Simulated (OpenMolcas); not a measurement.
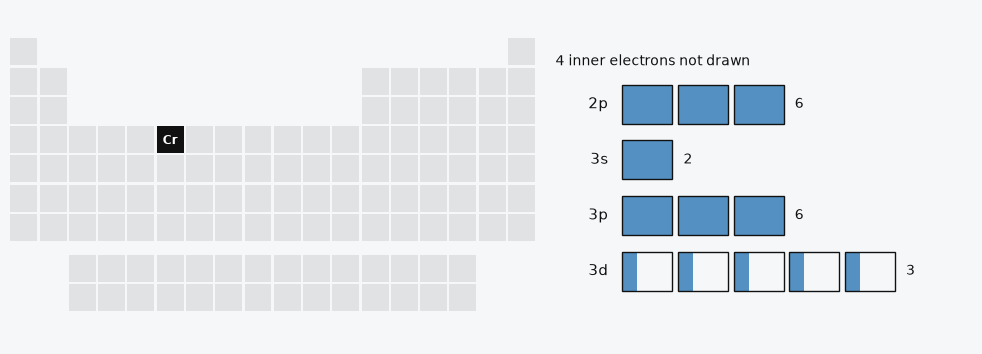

Fig. 1: Left, the place of chromium in the periodic table; right, the outer shells of the leading configuration of the lowest level: a box for each of the 2l + 1 orbitals, shaded by the share of the shell that is filled, with the electron count at the right.

**Multiconfigurational calculation: Cr³⁺ (part 1 of 2)**

- system: Cr³⁺, among 4 point charges of −2 e at 1.65 Å, tetrahedron (Td), whose field is part of the energies.
- method: state-averaged CASSCF, active space 3 electrons in the shell 3d, basis ANO-RCC-VDZP, DKH2 scalar Hamiltonian, spin-orbit coupling by RASSI with atomic mean-field integrals (OpenMolcas)

Input:
```
&GATEWAY
Coord
1

Cr 0.0 0.0 0.0
Basis=ANO-RCC-VDZP
Group=NoSym
NoMove
AngMom=0.0 0.0 0.0
AMFI
XField
4 Angstrom 0
0.952628 0.952628 0.952628 -2.000000
0.952628 -0.952628 -0.952628 -2.000000
-0.952628 0.952628 -0.952628 -2.000000
-0.952628 -0.952628 0.952628 -2.000000
&SEWARD
&RASSCF
FileOrb=start.orb
Symmetry=1
Spin=4
nActEl=3 0 0
Inactive=9
Ras2=5
CIRoot=10 10 1
SDav=10
CIMx=300
Iter=120 100
PrWF=0.3
OrbListing=Nothing
MaxOrb=0
>>> COPY $Project.JobIph JOB001
&RASSCF
FileOrb=start.orb
Symmetry=1
Spin=2
nActEl=3 0 0
Inactive=9
Ras2=5
CIRoot=40 40 1
SDav=40
CIMx=300
Iter=120 100
PrWF=0.3
OrbListing=Nothing
MaxOrb=0
>>> COPY $Project.JobIph JOB002
&RASSI
NrOfJobIphs=2 10 40
1 2 3 4 5 6 7 8 9 10
1 2 3 4 5 6 7 8 9 10 11 12 13 14 15 16 17 18 19 20 21 22 23 24 25 26 27
28 29 30 31 32 33 34 35 36 37 38 39 40
IphNames
JOB001
JOB002
EJob
SpinOrbit
DIPRint=1.0
SOCoupling=1000.0
Subsets=2
Property=9
'ANGMOM' 1 'ANGMOM' 2 'ANGMOM' 3 'MLTPL  1' 1 'MLTPL  1' 2 'MLTPL  1' 3
'AMFI' 1 'AMFI' 2 'AMFI' 3
SOProperty=3
'ANGMOM' 1 'ANGMOM' 2 'ANGMOM' 3
```

The file start.orb holds starting orbitals from an earlier step. A driver script formed the levels outside the program, from RASSI's spin-orbit matrix and the active-space energies, averaged over the components of each term or state.

Hardware: 1 thread of Arm Neoverse V1, 24 GiB of memory available, shared host.

Command:
```bash
OMP_NUM_THREADS=1 MOLCAS_MEM=1689 MOLCAS_PROJECT=a pymolcas a.inp > a.log  # once for each step of the input, in one work folder
```

The program's output (extracts):
```
--- SEWARD ---
Basis set label: CR.ANO-RCC...5S4P2D1F.

      Electronic valence basis set:
      ------------------
      Associated Effective Charge  24.000000 au
      Associated Actual Charge     24.000000 au
      Nuclear Model: Point charge

      Shell  nPrim  nBasis  Cartesian Spherical Contaminant
         s      21       5        X
         p      15       4        X
         d      10       2                 X
         f       6       1                 X
                  Relativistic Douglas-Kroll-Hess integrals:
                    - DKH order of Hamiltonian: 2
                    - DKH order of Properties : 0
                  Atomic mean-field integrals
--- RASSCF ---
Wave function specifications:
      -----------------------------

      Number of closed shell electrons          18
      Number of electrons in active shells       3
      Max number of holes in RAS1 space          0
      Max nr of electrons in RAS3 space          0
      Number of inactive orbitals                9
      Number of active orbitals                  5
      Number of secondary orbitals              20
      Spin quantum number                      1.5
      State symmetry                             1
Orbital specifications:
      -----------------------

      Symmetry species                           1
                                                 a
      Frozen orbitals                            0
      Inactive orbitals                          9
      Active orbitals                            5
      RAS1 orbitals                              0
      RAS2 orbitals                              5
      RAS3 orbitals                              0
      Secondary orbitals                        20
      Deleted orbitals                           0
      Number of basis functions                 34
      Number of CSFs                            10
      Number of root(s) required                10
      Iter CI   SX   CI       RASSCF       Energy    max ROT     max BLB   max BLB  Level Ln srch  Step   QN
          iter iter root      energy       change     param      element    value   shift minimum  type update
 Nr of preliminary CI iterations:   1
      Total energies have been shifted. Add                -1000.00 au
        1   1    8    0   -55.22273839    0.00E+00  -1.90E-01*   8  21 1 -3.84E-01*  0.26   0.00    SX    NO
        2   1    8    0   -55.44412312   -2.21E-01*  5.24E-02    7  20 1  1.73E-01*  0.51   0.00    SX    NO
        3   1    7    0   -55.45977475   -1.57E-02*  1.52E-02    9  22 1 -2.59E-02*  0.43   0.00    SX    NO
        4   1    7    0   -55.46093338   -1.16E-03*  5.29E-03    9  22 1  1.25E-02*  0.45   0.00    SX    NO
        5   1    7    0   -55.46104335   -1.10E-04*  1.22E-03    8  21 1 -3.03E-03*  0.44   0.85    QN   YES
        6   1    6    0   -55.46105500   -1.17E-05* -4.72E-04    9  10 1  3.84E-04*  0.44   1.22    QN   YES
        7   1    5    0   -55.46105573   -7.27E-07* -5.58E-05    9  10 1  7.87E-05   0.44   1.09    QN   YES
        8   1    5    0   -55.46105574   -1.64E-08*  1.36E-05    9  10 1  1.68E-05   0.44   1.20    QN   YES
        9   1    3    0   -55.46105574   -9.62E-10  -1.83E-06    9  23 1 -2.82E-06   0.44   1.10    QN   YES
      Convergence after  9 iterations
       10   1    3    0   -55.46105574   -2.68E-11  -1.83E-06    9  23 1 -5.23E-07   0.44   1.10    QN   YES
      Natural orbitals and occupation numbers for root  1
      sym 1:   0.981586   0.018414   1.000000   0.018414   0.981586
      Natural orbitals and occupation numbers for root  2
      sym 1:   0.039822   0.960178   0.960178   0.039822   1.000000
      Natural orbitals and occupation numbers for root  3
      sym 1:   0.956120   0.043880   1.000000   0.043880   0.956120
::    RASSCF root number  1 Total energy:  -1055.49476009
::    RASSCF root number  2 Total energy:  -1055.49476009
::    RASSCF root number  3 Total energy:  -1055.49476009
::    RASSCF root number  4 Total energy:  -1055.48033376
::    RASSCF root number  5 Total energy:  -1055.48033376
::    RASSCF root number  6 Total energy:  -1055.48033376
::    RASSCF root number  7 Total energy:  -1055.46312273
::    RASSCF root number  8 Total energy:  -1055.40738438
::    RASSCF root number  9 Total energy:  -1055.40738438
::    RASSCF root number 10 Total energy:  -1055.40738438
--- RASSCF ---
Wave function specifications:
      -----------------------------

      Number of closed shell electrons          18
      Number of electrons in active shells       3
      Max number of holes in RAS1 space          0
      Max nr of electrons in RAS3 space          0
      Number of inactive orbitals                9
      Number of active orbitals                  5
      Number of secondary orbitals              20
      Spin quantum number                      0.5
      State symmetry                             1
Orbital specifications:
      -----------------------

      Symmetry species                           1
                                                 a
      Frozen orbitals                            0
      Inactive orbitals                          9
      Active orbitals                            5
      RAS1 orbitals                              0
      RAS2 orbitals                              5
      RAS3 orbitals                              0
      Secondary orbitals                        20
      Deleted orbitals                           0
      Number of basis functions                 34
      Number of CSFs                            40
      Number of root(s) required                40
      Iter CI   SX   CI       RASSCF       Energy    max ROT     max BLB   max BLB  Level Ln srch  Step   QN
          iter iter root      energy       change     param      element    value   shift minimum  type update
 Nr of preliminary CI iterations:   1
      Total energies have been shifted. Add                -1000.00 au
        1   1    7    0   -55.34978227    0.00E+00   1.38E-02   12  25 1 -1.16E-02*  0.44   0.00    SX    NO
        2   1    7    0   -55.35112554   -1.34E-03*  2.22E-03    7  20 1 -1.59E-02*  0.42   0.00    SX    NO
        3   1    6    0   -55.35126507   -1.40E-04*  1.84E-03    5  21 1 -1.40E-03*  0.42   0.00    SX    NO
        4   1    6    0   -55.35128121   -1.61E-05*  4.11E-04    7  20 1 -1.64E-03*  0.42   0.00    SX    NO
        5   1    6    0   -55.35128321   -2.00E-06*  3.50E-04    5  21 1 -1.51E-04*  0.42   1.09    QN   YES
        6   1    5    0   -55.35128351   -2.97E-07*  4.16E-05    7  20 1  3.34E-05   0.42   1.09    QN   YES
        7   1    4    0   -55.35128351   -3.50E-09  -4.75E-06    7  20 1  5.53E-06   0.42   1.11    QN   YES
      Convergence after  7 iterations
        8   1    4    0   -55.35128351   -1.29E-10  -4.75E-06    7  17 1 -9.47E-07   0.42   1.11    QN   YES
      Natural orbitals and occupation numbers for root  1
      sym 1:   0.149936   0.106315   0.945315   1.709163   0.089272
      Natural orbitals and occupation numbers for root  2
      sym 1:   0.080413   0.124033   1.709163   0.945315   0.141077
      Natural orbitals and occupation numbers for root  3
      sym 1:   0.491698   0.308405   1.178351   0.308399   0.713147
::    RASSCF root number  1 Total energy:  -1055.42229195
::    RASSCF root number  2 Total energy:  -1055.42229195
::    RASSCF root number  3 Total energy:  -1055.41153378
::    RASSCF root number  4 Total energy:  -1055.41153378
::    RASSCF root number  5 Total energy:  -1055.41153378
::    RASSCF root number  6 Total energy:  -1055.41144449
::    RASSCF root number  7 Total energy:  -1055.41144449
::    RASSCF root number  8 Total energy:  -1055.41144449
::    RASSCF root number  9 Total energy:  -1055.40411813
::    RASSCF root number 10 Total energy:  -1055.38868247
::    RASSCF root number 11 Total energy:  -1055.38868247
::    RASSCF root number 12 Total energy:  -1055.38868247
::    RASSCF root number 13 Total energy:  -1055.38272266
::    RASSCF root number 14 Total energy:  -1055.38272266
::    RASSCF root number 15 Total energy:  -1055.38272266
::    RASSCF root number 16 Total energy:  -1055.38198814
::    RASSCF root number 17 Total energy:  -1055.38198814
::    RASSCF root number 18 Total energy:  -1055.38198814
::    RASSCF root number 19 Total energy:  -1055.37696342
::    RASSCF root number 20 Total energy:  -1055.37696342
::    RASSCF root number 21 Total energy:  -1055.36888965
::    RASSCF root number 22 Total energy:  -1055.36888965
::    RASSCF root number 23 Total energy:  -1055.36888965
::    RASSCF root number 24 Total energy:  -1055.36689972
::    RASSCF root number 25 Total energy:  -1055.36689972
::    RASSCF root number 26 Total energy:  -1055.36495750
::    RASSCF root number 27 Total energy:  -1055.36495750
::    RASSCF root number 28 Total energy:  -1055.36495750
::    RASSCF root number 29 Total energy:  -1055.30778366
::    RASSCF root number 30 Total energy:  -1055.30778366
```

(Continued in part 2.) Outcome of the run: converged.

Timing: the OpenMolcas run behind this took 10 s of wall time on one thread of Arm Neoverse V1. The machine was shared with other jobs.
